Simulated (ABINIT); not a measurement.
**Phonon calculation of SmSb (part 1 of 4)**

The run: phonon calculation of SmSb (Fm-3m, 2 atoms in the cell). Method and program: Kohn-Sham DFT of a periodic cell, LDA-Teter, DFT+U, JTH PAW LDA v2.0 sp, spin-polarised (ABINIT 10.8.3).

The structure derives from an entry of the Crystallography Open Database.

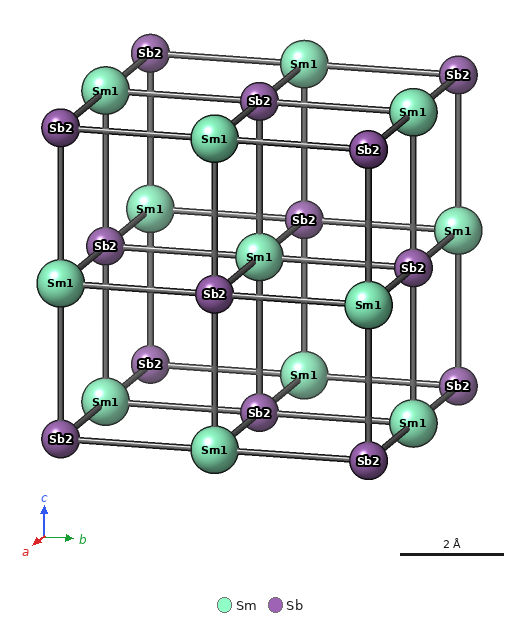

The structure (ball-and-stick view of the cell 4 times as large as that of the calculation, set on its symmetry axes, seen slightly off an axis; atoms are numbered from 1 in the order of the input). An atom can appear more than once, as a periodic image. Near neighbours in the periodic cell (some may lie outside the picture): Sm has 6 Sb at 3.13 Å; Sb has 6 Sm at 3.13 Å.

Input
```
# Datasets
ndtset 2

# Pseudopotentials
pp_dirpath "./"
pseudos "Sm.LDA_PW-JTH.xml, Sb.LDA_PW-JTH_sp.xml"

# Structure
acell 3*1.0 Angstrom
rprim
     0.0000000000     3.1340000000     3.1340000000
     3.1340000000     0.0000000000     3.1340000000
     3.1340000000     3.1340000000     0.0000000000
ntypat 2
znucl 62 51
natom 2
typat 1 2
xred
            1/2            1/2            1/2
            0.0            0.0            0.0

# Plane-wave basis
ecut 20.0
pawecutdg 40.0

# k points
ngkpt 4 4 4
nshiftk 4
shiftk
     0.5000000000     0.5000000000     0.5000000000
     0.5000000000     0.0000000000     0.0000000000
     0.0000000000     0.5000000000     0.0000000000
     0.0000000000     0.0000000000     0.5000000000

# Exchange and correlation
ixc 1

# Bands and occupations
nband 23
occopt 3
tsmear 0.05 eV

# Spin
nsppol 2
spinat
     0.0000000000     0.0000000000     5.0000000000
     0.0000000000     0.0000000000     0.0000000000

# DFT+U
usepawu 1
lpawu 3 -1
upawu 8.0 0.0 eV
jpawu 0.5 0.0 eV

# SCF cycle
nstep 80

# Output
prteig 0
prtebands 0
prtwf 0
prtden 0
prtpot 0

# Dataset 1: ground state
kptopt1 1
tolvrs1 1.0e-11
prtwf1 1
tolwfr1 1.0e-14
nbdbuf1 4
nline1 6

# Dataset 2: response at q = 0 to atomic displacements
rfphon2 1
rfatpol2 1 2
rfdir2 1 1 1
getwfk2 1
kptopt2 2
nqpt2 1
qpt2 0.0 0.0 0.0
tolvrs2 1.0e-8
```

File mrgddb.in
```
merged_DDB
SmSb
2
runo_DS1_DDB
runo_DS2_DDB
```

File anaddb.abi
```
ddb_filepath "merged_DDB"
output_file "anaddb.abo"
outdata_prefix "ana"
asr 2
chneut 0
dipdip 0
dieflag 0
enunit 0
eivec 1
nph1l 1
qph1l 0.0 0.0 0.0 1.0
```

Machine: 1 thread of AMD EPYC (Zen 5), 32 GiB of memory available, shared host.

Launch command:
```bash
abinit run.abi > log 2>&1
mrgddb < mrgddb.in > mrgddb.log 2>&1
anaddb anaddb.abi > anaddb.log 2>&1
```

What the program printed
```
.Version 10.8.3 of ABINIT
 DATASET    1 : space group Fm -3 m (#225); Bravais cF (face-center cubic)
================================================================================
 Values of the parameters that define the memory need for DATASET  1.
     intxc =       0    ionmov =       0      iscf =      17    lmnmax =      32
     lnmax =       8     mgfft =      36  mpssoang =       4    mqgrid =    3001
     natom =       2  nloc_mem =       2    nspden =       2   nspinor =       1
    nsppol =       2      nsym =      48    n1xccc =       1    ntypat =       2
    occopt =       3   xclevel =       1
       mpw =        1790          nfft =       46656          nkpt =          10
 PAW method is used; the additional fine FFT grid is defined by:
   mgfftf=        48    nfftf =    110592
================================================================================
================================================================================

 DATASET    2 : space group Fm -3 m (#225); Bravais cF (face-center cubic)
================================================================================
 Values of the parameters that define the memory need for DATASET  2 (RF).
     intxc =       0      iscf =       7    lmnmax =      32     lnmax =       8
     mgfft =      36  mpssoang =       4    mqgrid =    3001     natom =       2
  nloc_mem =       2    nspden =       2   nspinor =       1    nsppol =       2
      nsym =      48    n1xccc =       1    ntypat =       2    occopt =       3
   xclevel =       1
      nfft =       46656          nkpt =         128
================================================================================
================================================================================

--------------------------------------------------------------------------------
------------- Echo of variables that govern the present computation ------------
--------------------------------------------------------------------------------
 -outvars: echo values of preprocessed input variables --------
            acell      1.8897261259E+00  1.8897261259E+00  1.8897261259E+00 Bohr
              amu      1.50360000E+02  1.21753000E+02
             ecut      2.00000000E+01 Hartree
           getwfk1          0
           getwfk2          1
             iscf1         17
             iscf2          7
           jdtset        1    2
            jpawu      1.83746611E-02  0.00000000E+00 Hartree
                       outvar_i_n : Printing only first  50 k-points.
           kptopt1          1
           kptopt2          2
         kptrlatt        4   -4    4     -4    4    4     -4   -4    4
          kptrlen      4.73792134E+01
            lpawu           3      -1
            natom           2
            nband1         23
            nband2         23
           nbdbuf1          4
           nbdbuf2          2
           ndtset           2
            ngfft          36      36      36
          ngfftdg          48      48      48
             nkpt1         10
             nkpt2        128
            nline1          6
            nline2          4
             nqpt1          0
             nqpt2          1
           nspden           2
           nsppol           2
            nstep          80
             nsym          48
           ntypat           2
                       prtocc : prtvol=0, do not print more k-points.
                       1.000000  1.000000  1.000000  1.000000  1.000000  1.000000
                       1.000000  1.000000  1.000000  1.000000  1.000000  0.000000
                       0.000000  0.000000  0.000000  0.000000  0.000000  0.000000
                       0.000000  0.000000  0.000000  0.000000  0.000000
                       1.000000  1.000000  1.000000  1.000000  1.000000  1.000000
                       1.000000  1.000000  1.000000  1.000000  1.000000  0.000000
                       0.000000  0.000000  0.000000  0.000000  0.000000  0.000000
                       0.000000  0.000000  0.000000  0.000000  0.000000
                       1.000000  1.000000  1.000000  1.000000  1.000000  1.000000
                       1.000000  1.000000  1.000000  1.000000  1.000000  0.000000
                       0.000000  0.000000  0.000000  0.000000  0.000000  0.000000
                       0.000000  0.000000  0.000000  0.000000  0.000000
                       1.000000  1.000000  1.000000  1.000000  1.000000  1.000000
                       1.000000  1.000000  1.000000  1.000000  1.000000  0.000000
                       0.000000  0.000000  0.000000  0.000000  0.000000  0.000000
                       0.000000  0.000000  0.000000  0.000000  0.000000
                       1.000000  1.000000  1.000000  1.000000  1.000000  1.000000
                       1.000000  1.000000  1.000000  1.000000  1.000000  0.000000
                       0.000000  0.000000  0.000000  0.000000  0.000000  0.000000
                       0.000000  0.000000  0.000000  0.000000  0.000000
                       1.000000  1.000000  1.000000  1.000000  1.000000  1.000000
                       1.000000  1.000000  1.000000  1.000000  1.000000  0.000000
                       0.000000  0.000000  0.000000  0.000000  0.000000  0.000000
                       0.000000  0.000000  0.000000  0.000000  0.000000
                       1.000000  1.000000  1.000000  1.000000  1.000000  1.000000
                       1.000000  1.000000  1.000000  1.000000  1.000000  0.000000
                       0.000000  0.000000  0.000000  0.000000  0.000000  0.000000
                       0.000000  0.000000  0.000000  0.000000  0.000000
                       1.000000  1.000000  1.000000  1.000000  1.000000  1.000000
                       1.000000  1.000000  1.000000  1.000000  1.000000  0.000000
                       0.000000  0.000000  0.000000  0.000000  0.000000  0.000000
                       0.000000  0.000000  0.000000  0.000000  0.000000
                       1.000000  1.000000  1.000000  1.000000  1.000000  1.000000
                       1.000000  1.000000  1.000000  1.000000  1.000000  0.000000
                       0.000000  0.000000  0.000000  0.000000  0.000000  0.000000
                       0.000000  0.000000  0.000000  0.000000  0.000000
                       1.000000  1.000000  1.000000  1.000000  1.000000  1.000000
                       1.000000  1.000000  1.000000  1.000000  1.000000  0.000000
                       0.000000  0.000000  0.000000  0.000000  0.000000  0.000000
                       0.000000  0.000000  0.000000  0.000000  0.000000
                       1.000000  1.000000  1.000000  1.000000  1.000000  1.000000
                       1.000000  1.000000  1.000000  1.000000  1.000000  0.000000
                       0.000000  0.000000  0.000000  0.000000  0.000000  0.000000
                       0.000000  0.000000  0.000000  0.000000  0.000000
                       1.000000  1.000000  1.000000  1.000000  1.000000  1.000000
                       1.000000  1.000000  1.000000  1.000000  1.000000  0.000000
                       0.000000  0.000000  0.000000  0.000000  0.000000  0.000000
                       0.000000  0.000000  0.000000  0.000000  0.000000
                       1.000000  1.000000  1.000000  1.000000  1.000000  1.000000
                       1.000000  1.000000  1.000000  1.000000  1.000000  0.000000
                       0.000000  0.000000  0.000000  0.000000  0.000000  0.000000
                       0.000000  0.000000  0.000000  0.000000  0.000000
                       1.000000  1.000000  1.000000  1.000000  1.000000  1.000000
                       1.000000  1.000000  1.000000  1.000000  1.000000  0.000000
                       0.000000  0.000000  0.000000  0.000000  0.000000  0.000000
                       0.000000  0.000000  0.000000  0.000000  0.000000
                       1.000000  1.000000  1.000000  1.000000  1.000000  1.000000
                       1.000000  1.000000  1.000000  1.000000  1.000000  0.000000
                       0.000000  0.000000  0.000000  0.000000  0.000000  0.000000
                       0.000000  0.000000  0.000000  0.000000  0.000000
                       1.000000  1.000000  1.000000  1.000000  1.000000  1.000000
                       1.000000  1.000000  1.000000  1.000000  1.000000  0.000000
                       0.000000  0.000000  0.000000  0.000000  0.000000  0.000000
                       0.000000  0.000000  0.000000  0.000000  0.000000
                       1.000000  1.000000  1.000000  1.000000  1.000000  1.000000
                       1.000000  1.000000  1.000000  1.000000  1.000000  0.000000
                       0.000000  0.000000  0.000000  0.000000  0.000000  0.000000
                       0.000000  0.000000  0.000000  0.000000  0.000000
                       1.000000  1.000000  1.000000  1.000000  1.000000  1.000000
                       1.000000  1.000000  1.000000  1.000000  1.000000  0.000000
                       0.000000  0.000000  0.000000  0.000000  0.000000  0.000000
                       0.000000  0.000000  0.000000  0.000000  0.000000
                       1.000000  1.000000  1.000000  1.000000  1.000000  1.000000
                       1.000000  1.000000  1.000000  1.000000  1.000000  0.000000
                       0.000000  0.000000  0.000000  0.000000  0.000000  0.000000
                       0.000000  0.000000  0.000000  0.000000  0.000000
                       1.000000  1.000000  1.000000  1.000000  1.000000  1.000000
                       1.000000  1.000000  1.000000  1.000000  1.000000  0.000000
                       0.000000  0.000000  0.000000  0.000000  0.000000  0.000000
                       0.000000  0.000000  0.000000  0.000000  0.000000
                       1.000000  1.000000  1.000000  1.000000  1.000000  1.000000
                       1.000000  1.000000  1.000000  1.000000  1.000000  0.000000
                       0.000000  0.000000  0.000000  0.000000  0.000000  0.000000
                       0.000000  0.000000  0.000000  0.000000  0.000000
                       1.000000  1.000000  1.000000  1.000000  1.000000  1.000000
                       1.000000  1.000000  1.000000  1.000000  1.000000  0.000000
                       0.000000  0.000000  0.000000  0.000000  0.000000  0.000000
                       0.000000  0.000000  0.000000  0.000000  0.000000
                       1.000000  1.000000  1.000000  1.000000  1.000000  1.000000
                       1.000000  1.000000  1.000000  1.000000  1.000000  0.000000
                       0.000000  0.000000  0.000000  0.000000  0.000000  0.000000
                       0.000000  0.000000  0.000000  0.000000  0.000000
                       1.000000  1.000000  1.000000  1.000000  1.000000  1.000000
                       1.000000  1.000000  1.000000  1.000000  1.000000  0.000000
                       0.000000  0.000000  0.000000  0.000000  0.000000  0.000000
                       0.000000  0.000000  0.000000  0.000000  0.000000
                       1.000000  1.000000  1.000000  1.000000  1.000000  1.000000
                       1.000000  1.000000  1.000000  1.000000  1.000000  0.000000
                       0.000000  0.000000  0.000000  0.000000  0.000000  0.000000
                       0.000000  0.000000  0.000000  0.000000  0.000000
                       1.000000  1.000000  1.000000  1.000000  1.000000  1.000000
                       1.000000  1.000000  1.000000  1.000000  1.000000  0.000000
                       0.000000  0.000000  0.000000  0.000000  0.000000  0.000000
                       0.000000  0.000000  0.000000  0.000000  0.000000
                       1.000000  1.000000  1.000000  1.000000  1.000000  1.000000
                       1.000000  1.000000  1.000000  1.000000  1.000000  0.000000
                       0.000000  0.000000  0.000000  0.000000  0.000000  0.000000
                       0.000000  0.000000  0.000000  0.000000  0.000000
                       1.000000  1.000000  1.000000  1.000000  1.000000  1.000000
                       1.000000  1.000000  1.000000  1.000000  1.000000  0.000000
                       0.000000  0.000000  0.000000  0.000000  0.000000  0.000000
                       0.000000  0.000000  0.000000  0.000000  0.000000
                       1.000000  1.000000  1.000000  1.000000  1.000000  1.000000
                       1.000000  1.000000  1.000000  1.000000  1.000000  0.000000
                       0.000000  0.000000  0.000000  0.000000  0.000000  0.000000
                       0.000000  0.000000  0.000000  0.000000  0.000000
                       1.000000  1.000000  1.000000  1.000000  1.000000  1.000000
                       1.000000  1.000000  1.000000  1.000000  1.000000  0.000000
                       0.000000  0.000000  0.000000  0.000000  0.000000  0.000000
                       0.000000  0.000000  0.000000  0.000000  0.000000
                       1.000000  1.000000  1.000000  1.000000  1.000000  1.000000
                       1.000000  1.000000  1.000000  1.000000  1.000000  0.000000
                       0.000000  0.000000  0.000000  0.000000  0.000000  0.000000
                       0.000000  0.000000  0.000000  0.000000  0.000000
                       1.000000  1.000000  1.000000  1.000000  1.000000  1.000000
                       1.000000  1.000000  1.000000  1.000000  1.000000  0.000000
                       0.000000  0.000000  0.000000  0.000000  0.000000  0.000000
                       0.000000  0.000000  0.000000  0.000000  0.000000
                       1.000000  1.000000  1.000000  1.000000  1.000000  1.000000
                       1.000000  1.000000  1.000000  1.000000  1.000000  0.000000
                       0.000000  0.000000  0.000000  0.000000  0.000000  0.000000
                       0.000000  0.000000  0.000000  0.000000  0.000000
                       1.000000  1.000000  1.000000  1.000000  1.000000  1.000000
                       1.000000  1.000000  1.000000  1.000000  1.000000  0.000000
                       0.000000  0.000000  0.000000  0.000000  0.000000  0.000000
                       0.000000  0.000000  0.000000  0.000000  0.000000
                       1.000000  1.000000  1.000000  1.000000  1.000000  1.000000
                       1.000000  1.000000  1.000000  1.000000  1.000000  0.000000
                       0.000000  0.000000  0.000000  0.000000  0.000000  0.000000
                       0.000000  0.000000  0.000000  0.000000  0.000000
                       1.000000  1.000000  1.000000  1.000000  1.000000  1.000000
                       1.000000  1.000000  1.000000  1.000000  1.000000  0.000000
                       0.000000  0.000000  0.000000  0.000000  0.000000  0.000000
                       0.000000  0.000000  0.000000  0.000000  0.000000
                       1.000000  1.000000  1.000000  1.000000  1.000000  1.000000
                       1.000000  1.000000  1.000000  1.000000  1.000000  0.000000
                       0.000000  0.000000  0.000000  0.000000  0.000000  0.000000
                       0.000000  0.000000  0.000000  0.000000  0.000000
                       1.000000  1.000000  1.000000  1.000000  1.000000  1.000000
                       1.000000  1.000000  1.000000  1.000000  1.000000  0.000000
                       0.000000  0.000000  0.000000  0.000000  0.000000  0.000000
                       0.000000  0.000000  0.000000  0.000000  0.000000
                       1.000000  1.000000  1.000000  1.000000  1.000000  1.000000
                       1.000000  1.000000  1.000000  1.000000  1.000000  0.000000
                       0.000000  0.000000  0.000000  0.000000  0.000000  0.000000
                       0.000000  0.000000  0.000000  0.000000  0.000000
                       1.000000  1.000000  1.000000  1.000000  1.000000  1.000000
                       1.000000  1.000000  1.000000  1.000000  1.000000  0.000000
                       0.000000  0.000000  0.000000  0.000000  0.000000  0.000000
                       0.000000  0.000000  0.000000  0.000000  0.000000
                       1.000000  1.000000  1.000000  1.000000  1.000000  1.000000
                       1.000000  1.000000  1.000000  1.000000  1.000000  0.000000
                       0.000000  0.000000  0.000000  0.000000  0.000000  0.000000
                       0.000000  0.000000  0.000000  0.000000  0.000000
                       1.000000  1.000000  1.000000  1.000000  1.000000  1.000000
                       1.000000  1.000000  1.000000  1.000000  1.000000  0.000000
                       0.000000  0.000000  0.000000  0.000000  0.000000  0.000000
                       0.000000  0.000000  0.000000  0.000000  0.000000
                       1.000000  1.000000  1.000000  1.000000  1.000000  1.000000
                       1.000000  1.000000  1.000000  1.000000  1.000000  0.000000
                       0.000000  0.000000  0.000000  0.000000  0.000000  0.000000
                       0.000000  0.000000  0.000000  0.000000  0.000000
                       1.000000  1.000000  1.000000  1.000000  1.000000  1.000000
                       1.000000  1.000000  1.000000  1.000000  1.000000  0.000000
                       0.000000  0.000000  0.000000  0.000000  0.000000  0.000000
                       0.000000  0.000000  0.000000  0.000000  0.000000
                       1.000000  1.000000  1.000000  1.000000  1.000000  1.000000
                       1.000000  1.000000  1.000000  1.000000  1.000000  0.000000
                       0.000000  0.000000  0.000000  0.000000  0.000000  0.000000
                       0.000000  0.000000  0.000000  0.000000  0.000000
```

Cost: the LDA-Teter+U phonon run behind this took 10 min (wall time) on one thread of AMD EPYC 9R45 (Zen 5). The machine was shared, so the time is rough.
